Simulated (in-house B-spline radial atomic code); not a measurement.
**Gd⁵³⁺: excited configurations**

How much energy does it take to promote electrons of Gd⁵³⁺ to other shells? Each configuration is solved by itself and compared with the reference.

Method: Dirac-Hartree-Fock, average of configuration, Fermi nucleus, basis-set limit. Code: in-house B-spline radial atomic code version 1.

## Step 1: The atom as given

| Item | Value |
| --- | --- |
| element | gadolinium (Z = 64) |
| charge | +53 |
| electrons | 11 |
| configuration | [Ne] 3s1 |
| Hamiltonian | Dirac-Coulomb |
| nucleus | Fermi, rms radius 5.157 fm |

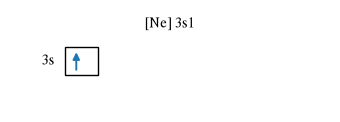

Outer shells as boxes.

The boxes draw the filling by Hund's rule, which heavy ions in jj coupling don't follow; these runs average over all states of the configuration.

Input settings:

```ini
Z = 64
electrons = 11.0
configuration = [Ne] 3s1
hamiltonian = dirac
method = hf
spin_polarised = False
nucleus = fermi
rms_radius = 5.1569
mass_number = 158
atomic_mass = 157.9241112
speed_of_light = 137.035999084
```

This reference run was done before. Its total energy is -8230.993815 hartree, and its levels are (the highest eight at most):

| orbital | occupation | energy (eV) | <r> (bohr) |
| --- | --- | --- | --- |
| 1s1/2 | 2 | -54612.2 | 0.02188 |
| 2s1/2 | 2 | -12268.4 | 0.09103 |
| 2p1/2 | 2 | -11873.7 | 0.07607 |
| 2p3/2 | 4 | -11149.8 | 0.08251 |
| 3s1/2 | 1 | -5031.82 | 0.2189 |

## Step 2: Configuration [Ne] 5f1

The settings differ from step 1 so:

```diff
@@ -2,3 +2,3 @@
 electrons = 11.0
-configuration = [Ne] 3s1
+configuration = [Ne] 5f1
 hamiltonian = dirac
```

The program writes no log. Results of the run, from its result record (rounded, main fields):

```text
status: converged
scf [iteration, energy, orbital gradient]:
  - [1, -8079.49303159, 7.92]
  - [2, -8104.70270825, 0.275]
  - [3, -8104.72567606, 0.133]
  - [4, -8104.73103669, 0.0643]
  - [5, -8104.73266619, 0.00222]
  - [6, -8104.73266809, 4.48e-06]
  - [7, -8104.73266809, 5.04e-08]
energy [hartree]: {"total": -8104.73266809, "kinetic": 9003.85946543, "nuclear": -17695.722791, "coulomb": 701.05103298, "exact_exchange": -113.920375479}
breit [hartree]: {"gaunt": 8.839222, "retardation": -0.7714609, "frequency_dependence": -0.1310833}
qed [hartree]: {"self_energy": 7.824578, "uehling": -1.275918, "wichmann_kroll": 0.04029002}
recoil [hartree]: 0.02150211
total_with_corrections [hartree]: -8090.18553791
orbitals [hartree, bohr; first row names the columns]:
  - ["name", "occ", "eps", "<r>"]
  - ["1s1/2", 2.0, -2010.753, 0.021881]
  - ["2s1/2", 2.0, -453.6746, 0.090973]
  - ["2p1/2", 2.0, -439.46368, 0.075984]
  - ["2p3/2", 4.0, -412.79209, 0.08242]
  - ["5f5/2", 0.42857, -58.739789, 0.57722]
  - ["5f7/2", 0.57143, -58.584561, 0.57926]
sum_r [bohr^k]: {"-1": 276.5075, "1": 1.285745, "2": 0.447807}
energy_minus_base [hartree]: 126.261147
energy_minus_base_with_corrections [hartree]: 126.020973
```

Run time: 0.34 s. Hardware: 1 thread, shared host.

energy_minus_base is the energy less that of the reference run.

## Step 3: [Ne] 5s1

The settings differ from step 2 so:

```diff
@@ -2,3 +2,3 @@
 electrons = 11.0
-configuration = [Ne] 5f1
+configuration = [Ne] 5s1
 hamiltonian = dirac
```

Main fields:

```text
status: converged
scf [iteration, energy, orbital gradient]:
  - [1, -8084.09890809, 7.91]
  - [2, -8109.2340792, 0.275]
  - [3, -8109.25844187, 0.133]
  - [4, -8109.26411583, 0.0643]
  - [5, -8109.26583536, 0.00232]
  - [6, -8109.2658375, 5.33e-06]
  - [7, -8109.2658375, 5.76e-08]
energy [hartree]: {"total": -8109.2658375, "kinetic": 9012.88843787, "nuclear": -17708.1077207, "coulomb": 700.053510949, "exact_exchange": -114.100065654}
breit [hartree]: {"gaunt": 8.86629, "retardation": -0.7748476, "frequency_dependence": -0.1308299}
qed [hartree]: {"self_energy": 7.850098, "uehling": -1.279758, "wichmann_kroll": 0.04040872}
recoil [hartree]: 0.0215112
total_with_corrections [hartree]: -8094.67296529
orbitals [hartree, bohr; first row names the columns]:
  - ["name", "occ", "eps", "<r>"]
  - ["1s1/2", 2.0, -2010.7574, 0.021881]
  - ["2s1/2", 2.0, -453.84834, 0.090977]
  - ["2p1/2", 2.0, -439.59322, 0.075996]
  - ["2p3/2", 4.0, -412.93256, 0.082431]
  - ["5s1/2", 1.0, -63.184348, 0.64039]
sum_r [bohr^k]: {"-1": 276.701, "1": 1.347821, "2": 0.5279405}
energy_minus_base [hartree]: 121.727978
energy_minus_base_with_corrections [hartree]: 121.533546
```

Wall time 0.22 s (1 thread, shared host).

## Step 4: Run with [He] 2s2 2p5 3s1 3p1

The settings differ from step 3 so:

```diff
@@ -2,3 +2,3 @@
 electrons = 11.0
-configuration = [Ne] 5s1
+configuration = [He] 2s2 2p5 3s1 3p1
 hamiltonian = dirac
```

Main fields:

```text
status: converged
scf [iteration, energy, orbital gradient]:
  - [1, -7965.44506441, 7.42]
  - [2, -7989.6814779, 0.322]
  - [3, -7989.71535874, 0.154]
  - [4, -7989.72313092, 0.0739]
  - [5, -7989.72543772, 0.00308]
  - [6, -7989.72544196, 1.9e-06]
  - [7, -7989.72544196, 2.46e-08]
energy [hartree]: {"total": -7989.72544196, "kinetic": 8894.93471385, "nuclear": -17451.8095682, "coulomb": 667.873195702, "exact_exchange": -100.72378331}
breit [hartree]: {"gaunt": 8.389506, "retardation": -0.7226204, "frequency_dependence": -0.1136468}
qed [hartree]: {"self_energy": 7.940827, "uehling": -1.295869, "wichmann_kroll": 0.04089774}
recoil [hartree]: 0.02169727
total_with_corrections [hartree]: -7975.46465032
orbitals [hartree, bohr; first row names the columns]:
  - ["name", "occ", "eps", "<r>"]
  - ["1s1/2", 2.0, -2015.0261, 0.021871]
  - ["2s1/2", 2.0, -454.80328, 0.090689]
  - ["2p1/2", 1.6667, -441.7666, 0.075621]
  - ["2p3/2", 3.3333, -414.89658, 0.082009]
  - ["3s1/2", 1.0, -186.44402, 0.21755]
  - ["3p1/2", 0.33333, -181.96497, 0.20472]
  - ["3p3/2", 0.66667, -174.82802, 0.21404]
sum_r [bohr^k]: {"-1": 272.6965, "1": 1.053001, "2": 0.1650461}
energy_minus_base [hartree]: 241.268373
energy_minus_base_with_corrections [hartree]: 240.741861
```

Wall time 0.29 s (1 thread, shared host).

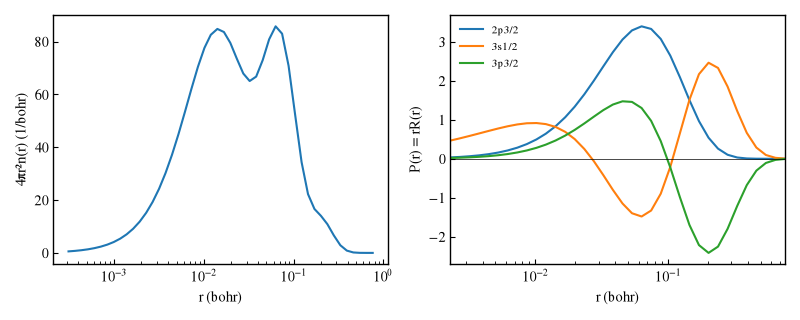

Radial density (left) and the radial functions of 2p3/2, 3s1/2, 3p3/2 (right).

Clear maxima of the radial density (full grid of the record): 0.014, 0.063 bohr.

X-ray form factor of the spherical density:

| sinθ/λ (1/Å) | f (electrons) |
| --- | --- |
| 0 | 11.000 |
| 0.1 | 10.988 |
| 0.2 | 10.952 |
| 0.3 | 10.892 |
| 0.4 | 10.809 |
| 0.6 | 10.581 |
| 0.8 | 10.279 |
| 1 | 9.919 |
| 1.4 | 9.091 |
| 1.8 | 8.220 |
| 2.5 | 6.828 |
| 4 | 4.654 |
| 6 | 2.746 |

## Step 5: Configuration [Ne] 5g1

The settings differ from step 4 so:

```diff
@@ -2,3 +2,3 @@
 electrons = 11.0
-configuration = [He] 2s2 2p5 3s1 3p1
+configuration = [Ne] 5g1
 hamiltonian = dirac
```

Main fields:

```text
status: converged
scf [iteration, energy, orbital gradient]:
  - [1, -8079.27105231, 7.92]
  - [2, -8104.50605016, 0.275]
  - [3, -8104.52890523, 0.133]
  - [4, -8104.53424108, 0.0644]
  - [5, -8104.53586364, 0.00222]
  - [6, -8104.53586552, 4.53e-06]
  - [7, -8104.53586552, 4.99e-08]
energy [hartree]: {"total": -8104.53586552, "kinetic": 9003.44729206, "nuclear": -17695.0583017, "coulomb": 700.963272801, "exact_exchange": -113.888128715}
breit [hartree]: {"gaunt": 8.837159, "retardation": -0.7709389, "frequency_dependence": -0.1311518}
qed [hartree]: {"self_energy": 7.824661, "uehling": -1.275932, "wichmann_kroll": 0.04029047}
recoil [hartree]: 0.02150091
total_with_corrections [hartree]: -8089.99027671
orbitals [hartree, bohr; first row names the columns]:
  - ["name", "occ", "eps", "<r>"]
  - ["1s1/2", 2.0, -2010.7646, 0.021881]
  - ["2s1/2", 2.0, -453.67663, 0.090968]
  - ["2p1/2", 2.0, -439.46972, 0.07598]
  - ["2p3/2", 4.0, -412.79615, 0.082414]
  - ["5g7/2", 0.44444, -58.504939, 0.50641]
  - ["5g9/2", 0.55556, -58.41373, 0.50775]
sum_r [bohr^k]: {"-1": 276.4971, "1": 1.214471, "2": 0.3487052}
energy_minus_base [hartree]: 126.457949
energy_minus_base_with_corrections [hartree]: 126.216234
```

Wall time 0.36 s (1 thread, shared host).

## Step 6: [He] 2s1 2p6 3s1 6f1

The settings differ from step 5 so:

```diff
@@ -2,3 +2,3 @@
 electrons = 11.0
-configuration = [Ne] 5g1
+configuration = [He] 2s1 2p6 3s1 6f1
 hamiltonian = dirac
```

Main fields:

```text
status: converged
scf [iteration, energy, orbital gradient]:
  - [1, -7795.00568863, 60.8]
  - [2, -7681.59953526, 25.7]
  - [3, -7819.31557276, 2.43]
  - [4, -7820.35560653, 1.86]
  - [5, -7821.10775668, 0.617]
  - [6, -7821.24966325, 0.367]
  - [7, -7821.26869091, 0.0981]
  - [8, -7821.27020674, 0.00829]
  - [9, -7821.27020795, 0.000471]
  - [10, -7821.27020801, 0.000313]
  - [11, -7821.27020802, 1.78e-05]
  - [12, -7821.27020802, 5.87e-06]
  - [13, -7821.27020802, 4.27e-07]
energy [hartree]: {"total": -7821.27020802, "kinetic": 8670.73585729, "nuclear": -17029.4804341, "coulomb": 635.299894996, "exact_exchange": -97.8255262361}
breit [hartree]: {"gaunt": 8.407721, "retardation": -0.7509691, "frequency_dependence": -0.1354001}
qed [hartree]: {"self_energy": 7.489328, "uehling": -1.223632, "wichmann_kroll": 0.03866599}
recoil [hartree]: 0.02039678
total_with_corrections [hartree]: -7807.42409786
orbitals [hartree, bohr; first row names the columns]:
  - ["name", "occ", "eps", "<r>"]
  - ["1s1/2", 2.0, -2018.3027, 0.021883]
  - ["2s1/2", 1.0, -434.02075, 0.085622]
  - ["2p1/2", 2.0, -444.36729, 0.075625]
  - ["2p3/2", 4.0, -417.40635, 0.082029]
  - ["3s1/2", 1.0, -213.99782, 0.22169]
  - ["6f5/2", 0.42857, -40.864671, 0.87878]
  - ["6f7/2", 0.57143, -40.772222, 0.88118]
sum_r [bohr^k]: {"-1": 266.097, "1": 1.710602, "2": 0.989759}
energy_minus_base [hartree]: 409.723607
energy_minus_base_with_corrections [hartree]: 408.782413
```

It took 0.67 s on 1 thread, shared host.

## Step 7: The excitation energies

| net move | configuration | energy above the reference (eV) | with Breit, QED, recoil (eV) | largest <r> (bohr) |
| --- | --- | --- | --- | --- |
| 3s → 5s | [Ne] 5s1 | 3312.39 | 3307.10 | 0.640 |
| 3s → 5f | [Ne] 5f1 | 3435.74 | 3429.21 | 0.579 |
| 3s → 5g | [Ne] 5g1 | 3441.10 | 3434.52 | 0.508 |
| 2p → 3p | [He] 2s2 2p5 3s1 3p1 | 6565.25 | 6550.92 | 0.218 |
| 2s → 6f | [He] 2s1 2p6 3s1 6f1 | 11149.1 | 11123.5 | 0.881 |

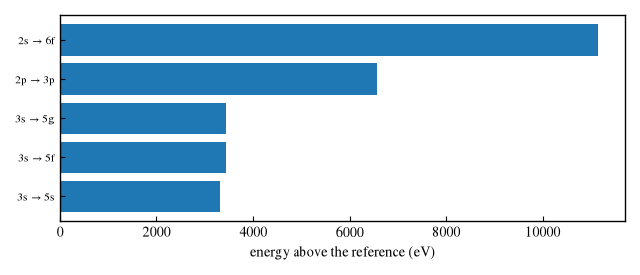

The configurations in order of energy, labelled by the net move of electrons.

Quantum defects of the promoted electron, δ = n − ζ/√(−2ε) with ζ = 54 and ε its orbital energy in hartree:

| promotion | δ |
| --- | --- |
| 3s → 5s | 0.196 |
| 3s → 5f | 0.014 |
| 3s → 5g | 0.006 |
| 2s → 6f | 0.023 |

**Reading.** The lowest of them is 3s → 5s at 3312.39 eV and the highest 2s → 6f at 11149.1 eV. Koopmans' estimate of the ionisation threshold is 5031.82 eV; 2 configurations exceed it by over 2 % and could autoionise. Of those tabulated, the defect is largest for 5s (0.20) and least for 5g (0.01); at this charge much of the defect is relativistic. Two partly filled shells share a symmetry and can mix in the average, which may lower the energy, for: 2p → 3p; 2s → 6f. These are averages over configurations, without correlation, not spectroscopic levels.
